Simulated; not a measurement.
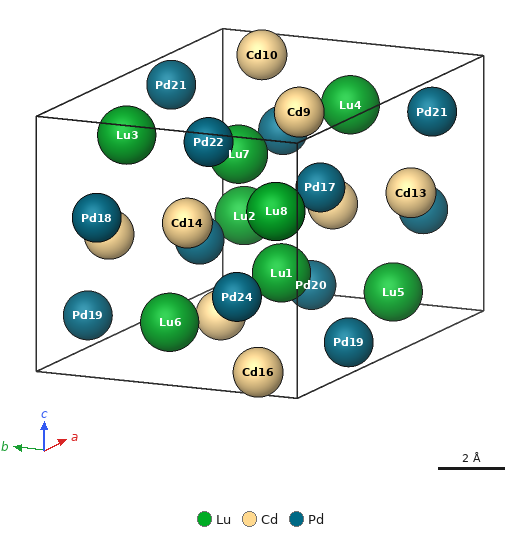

Fig. 1: The input geometry (spheres-only view of the cell of the calculation, seen at an oblique angle; atoms are numbered from 1 in the order of the input). An atom can appear more than once, as a periodic image.

# Single-point calculation of LuCdPd (part 1 of 2)

LuCdPd (Pnma, 24 atoms in the cell), computed with DFT PBE, scalar-relativistic, plane waves, PAW, no spin polarisation.

The structure derives from an entry of the Crystallography Open Database. It belongs to a series of runs on one base structure; here: all 8 sites taken by Lu. Figures and captions count atoms from 1; the log counts them from 0 in places.

## The input
```yaml
crystal:
  lattice:
    - [7.1704019072, -4.0229471049, 0.0]
    - [-7.1704019072, -4.0229471049, 0.0]
    - [0.0, 0.0, -8.8155937249]
  atoms:
    - { symbol: Lu, position: [0.4021818118, 0.3478181882, 0.3171323328] }
    - { symbol: Lu, position: [0.9021818118, 0.8478181882, 0.3171323328] }
    - { symbol: Lu, position: [0.3478181882, 0.9021818118, 0.8171323328] }
    - { symbol: Lu, position: [0.8478181882, 0.4021818118, 0.8171323328] }
    - { symbol: Lu, position: [0.6521818118, 0.0978181882, 0.1828676672] }
    - { symbol: Lu, position: [0.1521818118, 0.5978181882, 0.1828676672] }
    - { symbol: Lu, position: [0.5978181882, 0.6521818118, 0.6828676672] }
    - { symbol: Lu, position: [0.0978181882, 0.1521818118, 0.6828676672] }
    - { symbol: Cd, position: [0.4417836278, 0.3082163722, 0.9377811742] }
    - { symbol: Cd, position: [0.9417836278, 0.8082163722, 0.9377811742] }
    - { symbol: Cd, position: [0.3082163722, 0.9417836278, 0.4377811742] }
    - { symbol: Cd, position: [0.8082163722, 0.4417836278, 0.4377811742] }
    - { symbol: Cd, position: [0.6917836278, 0.0582163722, 0.5622188258] }
    - { symbol: Cd, position: [0.1917836278, 0.5582163722, 0.5622188258] }
    - { symbol: Cd, position: [0.5582163722, 0.6917836278, 0.0622188258] }
    - { symbol: Cd, position: [0.0582163722, 0.1917836278, 0.0622188258] }
    - { symbol: Pd, position: [0.4891675548, 0.2608324452, 0.6313085913] }
    - { symbol: Pd, position: [0.9891675548, 0.7608324452, 0.6313085913] }
    - { symbol: Pd, position: [0.2608324452, 0.9891675548, 0.1313085913] }
    - { symbol: Pd, position: [0.7608324452, 0.4891675548, 0.1313085913] }
    - { symbol: Pd, position: [0.7391675548, 0.0108324452, 0.8686914087] }
    - { symbol: Pd, position: [0.2391675548, 0.5108324452, 0.8686914087] }
    - { symbol: Pd, position: [0.5108324452, 0.7391675548, 0.3686914087] }
    - { symbol: Pd, position: [0.0108324452, 0.2391675548, 0.3686914087] }
basis:
  ecutwfc: 420
kpoints:
  mp_grid: { grid: [4, 4, 4] }
hamiltonian:
  xc: pbe
scf:
  occupations: { method: gaussian, width: 0.05 }
output:
  forces: true
  stress: true
  eigenvalues: true
```

Hardware: 8 threads of Arm Neoverse V1, 24 GiB of memory available, shared host.

Command:
```bash
dft run input.yaml --threads 8 --pin off --max-ram 14336MiB --backend cpu --events-out ev --progress --plain --runs-dir out
```

## Output
```
Engine: dft, aarch64-unknown-linux-gnu
Pseudopotentials: kind: paw
Pseudopotential: Lu, paw, valence charge 25, recommended cutoff 420 eV (normal), Lu.paw
Pseudopotential: Cd, paw, valence charge 20, recommended cutoff 420 eV (normal), Cd.paw
Pseudopotential: Pd, paw, valence charge 18, recommended cutoff 420 eV (normal), Pd.paw
Functional definition: PBE
  parameter kappa = 0.804
  parameter beta = 0.06672455060314922
  exchange = pbe_x(kappa = kappa, mu = beta*pi^2/3)
  correlation = pbe_c(beta = beta)
Crystal: 24 atoms, lattice volume = 508.592 Å³
Basis set: ecut = 420 eV, 9943 PW (Γ), exchange–correlation on 120×120×120 points (8 copies of the dense FFT grid, shifted against one another)
Bands: 303, of which v1, the nominal top of the filled ones, is band 252 counted from 1 (251 counted from 0)
Symmetry: 16 space group operations
Space group: Pnma (ITA 62), of the structure as read, at distance tolerance 8.0e-5 Å
k-points: 21 of 64
Non-local potential: Lu, projectors of the file, l = 0: 3, l = 1: 2, l = 2: 2, l = 3: 3
Non-local potential: Cd, projectors of the file, l = 0: 3, l = 1: 2, l = 2: 2, l = 3: 1
Non-local potential: Pd, projectors of the file, l = 0: 2, l = 1: 2, l = 2: 2, l = 3: 1
PAW form: soft (Blöchl's): semilocal exchange-correlation on the pseudo side does not see the compensation charge
PAW one-centre angular grid: Lu, 590 points (default); XC on 64 Gauss nodes
PAW one-centre angular grid: Cd, 590 points (default); XC on 64 Gauss nodes
PAW one-centre angular grid: Pd, 590 points (default); XC on 64 Gauss nodes
Initial density: superposition of atomic densities (neutral atoms: chi_scale 0, normalization atom), corrected by the library's trained network
Initial wavefunctions: pseudopotential atomic-orbital guess
Functional: x = pbe(κ = 0.804, μ = 0.2195149727645171), c = pbe(β = 0.06672455060314922)
SCF iter   1: F=—  HF=-239693.932088 eV  |F-HF|=—  |Δ(HF+E_count)|=         —  Δρ=2.11e-3  dr2=3.94e-2  ethr=1.77e-3  ⟨swp⟩=5.0  Hψ=27182  notcnv=0  defer=19
preconditioner: auto → Kerker (q_TF=auto, 2.724 Å⁻¹)  [metal: Δε(μ)=0.008 eV  Ē_g=11.546 eV  σ=0.050 eV  W_gap=0.09  n_scr=166 (ndim 8)  ℏωp=31.2 eV  f_vac=0.000  D(μ)=15.04/eV (n_scr^D=100)]
SCF iter   2: F=—  HF=-239693.924105 eV  |F-HF|=—  |Δ(HF+E_count)|=   7.98e-3  Δρ=1.27e-3  dr2=1.89e-2  ethr=7.81e-6  ⟨swp⟩=3.0  Hψ=14450  notcnv=0  defer=685
SCF iter   3: F=—  HF=-239693.925244 eV  |F-HF|=—  |Δ(HF+E_count)|=   1.14e-3  Δρ=7.89e-4  dr2=3.86e-3  ethr=3.75e-6  ⟨swp⟩=2.5  Hψ=10093  notcnv=0  defer=685
SCF iter   4: F=—  HF=-239693.921268 eV  |F-HF|=—  |Δ(HF+E_count)|=   3.98e-3  Δρ=3.39e-4  dr2=6.80e-4  ethr=7.66e-7  ⟨swp⟩=3.0  Hψ=13148  notcnv=0  defer=685
SCF iter   5: F=—  HF=-239693.921113 eV  |F-HF|=—  |Δ(HF+E_count)|=   1.55e-4  Δρ=1.21e-4  dr2=1.03e-4  ethr=1.35e-7  ⟨swp⟩=2.0  Hψ=10451  notcnv=0  defer=685
SCF iter   6: F=—  HF=-239693.921087 eV  |F-HF|=—  |Δ(HF+E_count)|=   2.65e-5  Δρ=4.91e-5  dr2=1.25e-5  ethr=2.04e-8  ⟨swp⟩=2.0  Hψ=8680  notcnv=0  defer=685
SCF iter   7: F=—  HF=-239693.921454 eV  |F-HF|=—  |Δ(HF+E_count)|=   3.67e-4  Δρ=1.47e-5  dr2=1.15e-6  ethr=2.47e-9  ⟨swp⟩=2.0  Hψ=10647  notcnv=0  defer=685
SCF iter   8: F=—  HF=-239693.921454 eV  |F-HF|=—  |Δ(HF+E_count)|=   1.39e-7  Δρ=7.30e-6  dr2=2.08e-7  ethr=2.28e-10  ⟨swp⟩=2.0  Hψ=10416  notcnv=0  defer=698
SCF iter   9: F=-239693.921454 eV  HF=-239693.921454 eV  |F-HF|=1.34e-8  |Δ(HF+E_count)|=   1.18e-8  Δρ=2.60e-6  dr2=3.32e-8  ethr=1.98e-11  ⟨swp⟩=12.2  Hψ=39271  notcnv=0
SCF 1 converged in 9 iterations: F = -239693.921454 eV  dr2 = 3.32e-8
  greatest PAW one-centre occupation: 1.000 electrons in one spin orbital (limit 2), on the Cd atom at site 15 (counted from 0), in its partial waves of l = 0
```

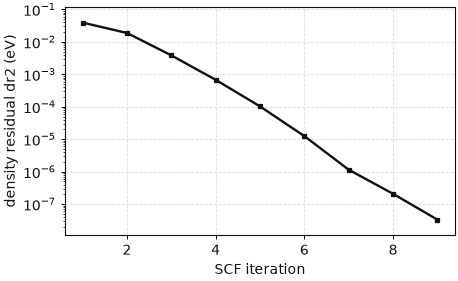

Fig. 2: Convergence of the self-consistent field: density residual dr2 against the SCF iteration. The residual falls at every step.

```
SCF converged after 9 iterations
Free energy (F): -239693.921454 eV
Harris-Foulkes:  -239693.921454 eV  (|F-HF|=1.34e-8)
Internal energy: -239693.902731 eV  (E = F + TS)
E sigma→0 (E₀):  -239693.912093 eV
Entropy (-TS):   -0.018723 eV (-0.780 meV/atom)
Fermi energy:    16.045511 eV
--- Per-component energies (eV) ---
  E_band       = -4242.794256
  E_kinetic    = 11498.514210
  E_local      = -90610.223505  (includes V_loc(G=0)·N_el)
  E_nonlocal   = 6589.621325
  E_hartree    = 38967.777509
  E_xc         = -4521.501140
  E_vxc        = -5549.289822  (∫ρ·V_xc dr)
  E_paw        = -121642.562586  (= ΣΔE_a)
  E_vpaw       = -4106.968511  (= ΣTr[D̂ρ^β])
  E_aug_tail   = 0.002043  (compensation charges beyond the density's cutoff)
  E_ewald      = -79975.530587
  E_smearing   = -0.018723  (= −TS)
  E_closure    = -0.000000  (closes the sum)
  Σ components = -239693.921454   (vs F -239693.921454, Δ=0.00e0)
--- Forces (eV/Å), atoms counted from 1 ---
  atom   1  Lu     0.01306151     0.00000000    -0.01726857
  atom   2  Lu     0.01306151    -0.00000000    -0.01726857
  atom   3  Lu    -0.01306151    -0.00000000    -0.01726857
  atom   4  Lu    -0.01306151    -0.00000000    -0.01726857
  atom   5  Lu     0.01306151    -0.00000000     0.01726857
  atom   6  Lu     0.01306151    -0.00000000     0.01726857
  atom   7  Lu    -0.01306151     0.00000000     0.01726857
  atom   8  Lu    -0.01306151    -0.00000000     0.01726857
  atom   9  Cd     0.00325617    -0.00000000    -0.00186279
  atom  10  Cd     0.00325617    -0.00000000    -0.00186279
  atom  11  Cd    -0.00325617     0.00000000    -0.00186279
  atom  12  Cd    -0.00325617    -0.00000000    -0.00186279
  atom  13  Cd     0.00325617     0.00000000     0.00186279
  atom  14  Cd     0.00325617     0.00000000     0.00186279
  atom  15  Cd    -0.00325617     0.00000000     0.00186279
  atom  16  Cd    -0.00325617    -0.00000000     0.00186279
  atom  17  Pd     0.00328066    -0.00000000    -0.01449077
  atom  18  Pd     0.00328066    -0.00000000    -0.01449077
  atom  19  Pd    -0.00328066    -0.00000000    -0.01449077
  atom  20  Pd    -0.00328066     0.00000000    -0.01449077
  atom  21  Pd     0.00328066     0.00000000     0.01449077
  atom  22  Pd     0.00328066     0.00000000     0.01449077
  atom  23  Pd    -0.00328066     0.00000000     0.01449077
  atom  24  Pd    -0.00328066     0.00000000     0.01449077
  max |Σ_I F_I| component: 1.39e-17 eV/Å
--- Stress (GPa, compression-positive) ---
       -0.028169      -0.000000       0.000000
        0.000000       0.037373       0.000000
        0.000000       0.000000       0.045932
  P = ⅓ Tr σ = 0.0184 GPa (0.184 kbar)
--- Band table (eV; the first three rows and the last of 21) ---
  k-point 0: bands = ["-86.5976", "-86.5975", "-86.5966", "-86.5966", "-86.5966", "-86.5966", "-86.5956", "-86.5956", "-68.5765", "-68.5765", ... 93 levels left out ..., "7.1637", "7.2005", "7.2143", "7.2143", "7.2143", "7.2143", "7.2666", "7.2691", "7.2724", "7.2792", "7.3267", "7.5201", "7.5299", "7.5299", "7.5299", "7.5299", "7.5382", "7.5675", "7.5826", "7.6002", "7.6002", "7.6002", "7.6002", "7.6018", "7.6081", "7.6222", "7.6222", "7.6222", "7.6222",
      "7.6642", "7.6790", "7.8593", "7.8648", "8.3975", "10.0787", "10.7170", "10.7171", "10.7171", "10.7171", "10.7171", "10.7288", "10.7398", "10.7398", "10.7398", "10.7398", "10.7406", "10.7413", "10.7428", "10.7439", "10.7449", "10.7451", "10.7458", "10.7459", "10.7475", "10.7492", "10.7492", "10.7492", "10.7492", "10.7498", "10.7519", "10.7525", "10.7538", "10.7555", "10.7555", "10.7555", "10.7555", "10.7610", "10.7612", "10.7624",
      "10.7625", "10.7628", "10.7628", "10.7628", "10.7628", "10.7642", "10.7663", "10.7664", "10.7687", "10.7708", "10.7713", "10.7713", "10.7713", "10.7713", "10.7727", "10.7790", "10.7790", "10.7790", "10.7790", "10.7793", "10.7832", "10.7849", "10.9240", "11.3059", "11.3059", "11.3059", "11.3059", "11.3122", "11.8691", "12.2569", "12.2569", "12.2569", "12.2569", "12.3087", "12.4435", "12.4455", "12.4497", "12.6135", "12.6386", "12.6386",
      "12.6386", "12.6386", "12.6443", "12.7341", "12.7619", "12.8090", "12.8450", "12.8572", "12.9905", "12.9905", "12.9905", "12.9905", "13.1633", "13.1664", "13.1832", "13.1983", "13.2644", "13.2644", "13.2644", "13.2644", "13.2787", "13.3365", "13.3428", "13.4090", "13.6866", "13.6866", "13.6866", "13.6866", "13.8395", "13.9069", "14.5231", "14.5231", "14.5231", "14.5231", "14.9059", "14.9885", "15.1193", "15.1193", "15.1193", "15.1193",
      "15.4363", "16.5739", "16.5904", "16.7413", "16.7413", "16.7413", "16.7413", "17.2965", "17.5496", "17.5678", "17.9519", "18.0351", "18.0351", "18.0351", "18.0351", "18.0363", "18.2020", "18.4210", "18.7723", "18.9479", "19.1350", "19.2123", "19.3003", "19.3522", "19.6338", "19.6338", "19.6338", "19.6338", "19.6344", "20.1408", "20.4488", "20.4488", "20.4488", "20.4488", "20.4756", "20.5451", "20.6656", "20.6656", "20.6656", "20.6656",
      "20.7599", "20.7662", "21.4430", "21.7916", "22.0610", "22.2998", "22.2998", "22.2998", "22.2998", "22.7959", "23.0166"]
```

The PBE single point behind this (24 atoms in its input) took 44 s of wall time on 8 threads of Arm Neoverse V1. The machine was shared, so the time is rough. The program was a development build.
